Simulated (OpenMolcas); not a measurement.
Run report: Mn²⁺, multiconfigurational calculation

System: Mn²⁺, among 5 point charges of −1 e at 2.03 Å, trigonal bipyramid (D3h), axial distortion 0.99, whose field is part of the energies.
Method: state-averaged SS-CASPT2, IPEA shift 0.25, imaginary shift 0.1 hartree, closed shells 3s 3p correlated, active space 5 electrons in the shell 3d, basis ANO-RCC-VTZP, DKH2 scalar Hamiltonian, spin-orbit coupling by RASSI with atomic mean-field integrals (OpenMolcas).

## Input file
```
&GATEWAY
Coord
1

Mn 0.0 0.0 0.0
Basis=ANO-RCC-VTZP
Group=NoSym
NoMove
AngMom=0.0 0.0 0.0
AMFI
XField
5 Angstrom 0
2.030000 0.000000 0.000000 -1.000000
-1.015000 1.758032 0.000000 -1.000000
-1.015000 -1.758032 0.000000 -1.000000
0.000000 0.000000 2.009700 -1.000000
0.000000 0.000000 -2.009700 -1.000000
&SEWARD
&RASSCF
FileOrb=start.orb
Symmetry=1
Spin=6
nActEl=5 0 0
Inactive=9
Ras2=5
CIRoot=1 1 1
SDav=1
CIMx=300
Iter=120 100
PrWF=0.3
OrbListing=Nothing
MaxOrb=0
>>> COPY $Project.JobIph JOB001
&RASSCF
FileOrb=start.orb
Symmetry=1
Spin=4
nActEl=5 0 0
Inactive=9
Ras2=5
CIRoot=24 24 1
SDav=24
CIMx=300
Iter=120 100
PrWF=0.3
OrbListing=Nothing
MaxOrb=0
>>> COPY $Project.JobIph JOB002
&RASSCF
FileOrb=start.orb
Symmetry=1
Spin=2
nActEl=5 0 0
Inactive=9
Ras2=5
CIRoot=75 75 1
SDav=75
CIMx=300
Iter=120 100
PrWF=0.3
OrbListing=Nothing
MaxOrb=0
>>> COPY $Project.JobIph JOB003
&RASSI
NrOfJobIphs=3 1 24 75
1
1 2 3 4 5 6 7 8 9 10 11 12 13 14 15 16 17 18 19 20 21 22 23 24
1 2 3 4 5 6 7 8 9 10 11 12 13 14 15 16 17 18 19 20 21 22 23 24 25 26 27
28 29 30 31 32 33 34 35 36 37 38 39 40 41 42 43 44 45 46 47 48 49 50 51
52 53 54 55 56 57 58 59 60 61 62 63 64 65 66 67 68 69 70 71 72 73 74 75
IphNames
JOB001
JOB002
JOB003
EJob
SpinOrbit
DIPRint=1.0
SOCoupling=1000.0
Subsets=2
Property=9
'ANGMOM' 1 'ANGMOM' 2 'ANGMOM' 3 'MLTPL  1' 1 'MLTPL  1' 2 'MLTPL  1' 3
'AMFI' 1 'AMFI' 2 'AMFI' 3
SOProperty=3
'ANGMOM' 1 'ANGMOM' 2 'ANGMOM' 3
>>> COPY JOB001 $Project.JobIph
&CASPT2
Multistate=1 1
Frozen=5
IPEA=0.25
Imaginary=0.1
MaxIter=60
WThr=0.0 0.3 0.05
PrWF=0.5
NoMix
>>> COPY JOB002 $Project.JobIph
&CASPT2
Multistate=24 1 2 3 4 5 6 7 8 9 10 11 12 13 14 15 16 17 18 19 20 21 22
23 24
NoMult
Frozen=5
IPEA=0.25
Imaginary=0.1
MaxIter=60
WThr=0.0 0.3 0.05
PrWF=0.5
NoMix
>>> COPY JOB003 $Project.JobIph
&CASPT2
Multistate=75 1 2 3 4 5 6 7 8 9 10 11 12 13 14 15 16 17 18 19 20 21 22
23 24 25 26 27 28 29 30 31 32 33 34 35 36 37 38 39 40 41 42 43 44 45 46
47 48 49 50 51 52 53 54 55 56 57 58 59 60 61 62 63 64 65 66 67 68 69 70
71 72 73 74 75
NoMult
Frozen=5
IPEA=0.25
Imaginary=0.1
MaxIter=60
WThr=0.0 0.3 0.05
PrWF=0.5
NoMix
```

The file start.orb holds starting orbitals from an earlier step. A driver script formed the levels outside the program, from RASSI's spin-orbit matrix and the CASPT2 energies (for multi-state variants, the effective Hamiltonian), averaged over the components of each term or state. The log and the time are those of the CASPT2 step.

Hardware: 1 CPU thread, shared host.

## The program's output (extracts)
```
--- CASPT2 ---
Orbital specifications:
      -----------------------

      Symmetry species                           1
                                                 a
      Frozen orbitals                            5
      Inactive orbitals                          4
      Active orbitals                            5
      Secondary orbitals                        45
      Deleted orbitals                           0
      Number of basis functions                 59
Type of calculation                        SS-CASPT2
      Fock operator                              state-specific
      IPEA shift                                 0.25
      Real shift                                 0.00
      Imaginary shift                            0.10
      The input orbitals will be transformed to quasi-canonical
Reference energy:       -1159.2285100392
      E2 (Non-variational):      -0.4198614539
      Shift correction:          -0.0001428413
      E2 (Variational):          -0.4200042952
      Total energy:           -1159.6485143344
      Residual norm:              0.0000002368
      Reference weight:           0.94421
      Contributions to the CASPT2 correlation energy
      Active & Virtual Only:         -0.0796959944
      One Inactive Excited:          -0.2169352567
      Two Inactive Excited:          -0.1232302028
::    CASPT2 Root  1     Total energy:  -1159.64851433
--- CASPT2 ---
Orbital specifications:
      -----------------------

      Symmetry species                           1
                                                 a
      Frozen orbitals                            5
      Inactive orbitals                          4
      Active orbitals                            5
      Secondary orbitals                        45
      Deleted orbitals                           0
      Number of basis functions                 59
Type of calculation                        SS-CASPT2
      Fock operator                              state-specific
      IPEA shift                                 0.25
      Real shift                                 0.00
      Imaginary shift                            0.10
      The input orbitals will be transformed to quasi-canonical
Reference energy:       -1159.0856750464
      E2 (Non-variational):      -0.4387661592
      Shift correction:          -0.0002595773
      E2 (Variational):          -0.4390257365
      Total energy:           -1159.5247007829
      Residual norm:              0.0000001985
      Reference weight:           0.93805
      Contributions to the CASPT2 correlation energy
      Active & Virtual Only:         -0.0919987920
      One Inactive Excited:          -0.2222812248
      Two Inactive Excited:          -0.1244861424
Reference energy:       -1159.0856750463
      E2 (Non-variational):      -0.4387659592
      Shift correction:          -0.0002609951
      E2 (Variational):          -0.4390269543
      Total energy:           -1159.5247020006
      Residual norm:              0.0000001978
      Reference weight:           0.93804
      Contributions to the CASPT2 correlation energy
      Active & Virtual Only:         -0.0919988377
      One Inactive Excited:          -0.2222809912
      Two Inactive Excited:          -0.1244861303
::    CASPT2 Root  1     Total energy:  -1159.52470078
::    CASPT2 Root  2     Total energy:  -1159.52470200
::    CASPT2 Root  3     Total energy:  -1159.52386783
::    CASPT2 Root  4     Total energy:  -1159.52380928
::    CASPT2 Root  5     Total energy:  -1159.52318233
::    CASPT2 Root  6     Total energy:  -1159.52326185
::    CASPT2 Root  7     Total energy:  -1159.52364349
::    CASPT2 Root  8     Total energy:  -1159.52347560
::    CASPT2 Root  9     Total energy:  -1159.52115844
::    CASPT2 Root 10     Total energy:  -1159.51032341
::    CASPT2 Root 11     Total energy:  -1159.50363689
::    CASPT2 Root 12     Total energy:  -1159.50363578
::    CASPT2 Root 13     Total energy:  -1159.49863232
::    CASPT2 Root 14     Total energy:  -1159.49854931
::    CASPT2 Root 15     Total energy:  -1159.49542202
::    CASPT2 Root 16     Total energy:  -1159.49439068
::    CASPT2 Root 17     Total energy:  -1159.49438552
::    CASPT2 Root 18     Total energy:  -1159.44275783
::    CASPT2 Root 19     Total energy:  -1159.44282049
::    CASPT2 Root 20     Total energy:  -1159.44269434
::    CASPT2 Root 21     Total energy:  -1159.44028481
::    CASPT2 Root 22     Total energy:  -1159.44028713
::    CASPT2 Root 23     Total energy:  -1159.43551739
::    CASPT2 Root 24     Total energy:  -1159.43542386
--- CASPT2 ---
Orbital specifications:
      -----------------------

      Symmetry species                           1
                                                 a
      Frozen orbitals                            5
      Inactive orbitals                          4
      Active orbitals                            5
      Secondary orbitals                        45
      Deleted orbitals                           0
      Number of basis functions                 59
Type of calculation                        SS-CASPT2
      Fock operator                              state-specific
      IPEA shift                                 0.25
      Real shift                                 0.00
      Imaginary shift                            0.10
      The input orbitals will be transformed to quasi-canonical
Reference energy:       -1159.0235126545
      E2 (Non-variational):      -0.4445800838
      Shift correction:          -0.0002393899
      E2 (Variational):          -0.4448194737
      Total energy:           -1159.4683321282
      Residual norm:              0.0000000871
      Reference weight:           0.93634
      Contributions to the CASPT2 correlation energy
      Active & Virtual Only:         -0.0933406595
      One Inactive Excited:          -0.2331612056
      Two Inactive Excited:          -0.1180782187
Reference energy:       -1159.0235126545
      E2 (Non-variational):      -0.4445795328
      Shift correction:          -0.0002393786
      E2 (Variational):          -0.4448189115
      Total energy:           -1159.4683315660
      Residual norm:              0.0000000871
      Reference weight:           0.93634
      Contributions to the CASPT2 correlation energy
      Active & Virtual Only:         -0.0933402196
      One Inactive Excited:          -0.2331610927
      Two Inactive Excited:          -0.1180782205
::    CASPT2 Root  1     Total energy:  -1159.46833213
::    CASPT2 Root  2     Total energy:  -1159.46833157
::    CASPT2 Root  3     Total energy:  -1159.46720407
::    CASPT2 Root  4     Total energy:  -1159.46710985
::    CASPT2 Root  5     Total energy:  -1159.46658971
::    CASPT2 Root  6     Total energy:  -1159.46663776
::    CASPT2 Root  7     Total energy:  -1159.46601132
::    CASPT2 Root  8     Total energy:  -1159.46604067
::    CASPT2 Root  9     Total energy:  -1159.46489806
::    CASPT2 Root 10     Total energy:  -1159.46749700
::    CASPT2 Root 11     Total energy:  -1159.46747479
::    CASPT2 Root 12     Total energy:  -1159.46507742
::    CASPT2 Root 13     Total energy:  -1159.46494930
::    CASPT2 Root 14     Total energy:  -1159.45526259
::    CASPT2 Root 15     Total energy:  -1159.45526243
::    CASPT2 Root 16     Total energy:  -1159.45336207
::    CASPT2 Root 17     Total energy:  -1159.45343356
::    CASPT2 Root 18     Total energy:  -1159.45237936
::    CASPT2 Root 19     Total energy:  -1159.44815386
::    CASPT2 Root 20     Total energy:  -1159.44607967
::    CASPT2 Root 21     Total energy:  -1159.44610666
::    CASPT2 Root 22     Total energy:  -1159.44529978
::    CASPT2 Root 23     Total energy:  -1159.44513368
::    CASPT2 Root 24     Total energy:  -1159.44047054
::    CASPT2 Root 25     Total energy:  -1159.44047015
::    CASPT2 Root 26     Total energy:  -1159.43280947
::    CASPT2 Root 27     Total energy:  -1159.43280726
::    CASPT2 Root 28     Total energy:  -1159.42979353
::    CASPT2 Root 29     Total energy:  -1159.42975575
::    CASPT2 Root 30     Total energy:  -1159.43004668
```

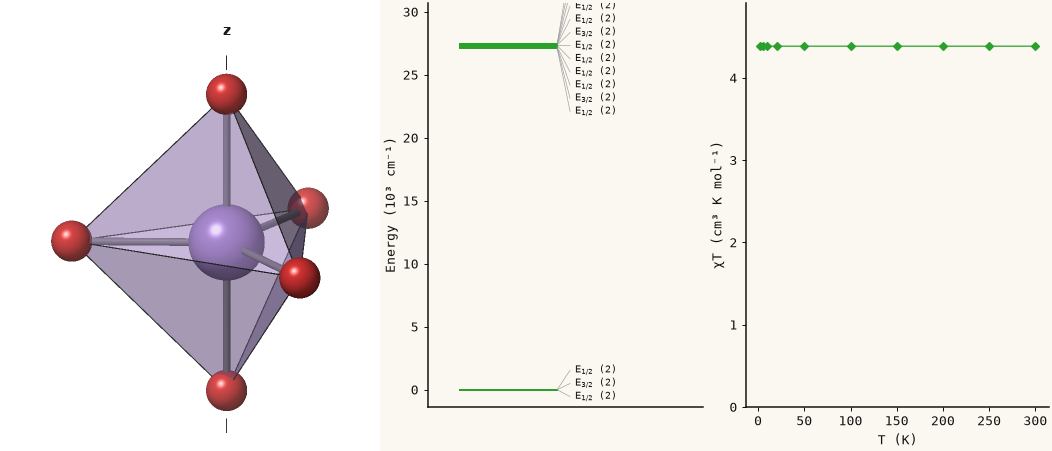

Figure 1. Mn²⁺ (3d⁵) among 5 point charges of −1 e at 2.03 Å, arranged as: trigonal bipyramid (D3h), axial distortion 0.99, with its levels and susceptibility. Labels give the representation in O, Td, D4 or D3 as the site allows (double group for half-integer spin) where it could be assigned and, in brackets, the degeneracy; spin-free states, where drawn, share the zero of the spin-orbit levels. Powder susceptibility by Van Vleck's formula. The ground level is E₁/₂, a Kramers doublet, 100 % from states of spin multiplicity 6. Its principal g values are 2.00, 6.01 and 6.01, easy-plane. The next level lies at 0.055 cm⁻¹ (E₃/₂). χT is 4.39 cm³ K mol⁻¹ at 2 K and 4.39 at 300 K, an effective moment of 5.92 μB.

## Summary

```tsv
quantity	value
outcome	converged
energy of the lowest spin-free term	−1159.64851 hartree
energy of the lowest spin-orbit level	−1159.64859 hartree
CASPT2 correlation energy	−0.4200 hartree
largest spread among components of a term	49.0 cm⁻¹
lowest reference weight	0.926
wall time	25 s
```

## Notes

Caveats: point charges lack covalency, field too small at true ligand charges; small active space favours high spin, ground spin may be wrong.
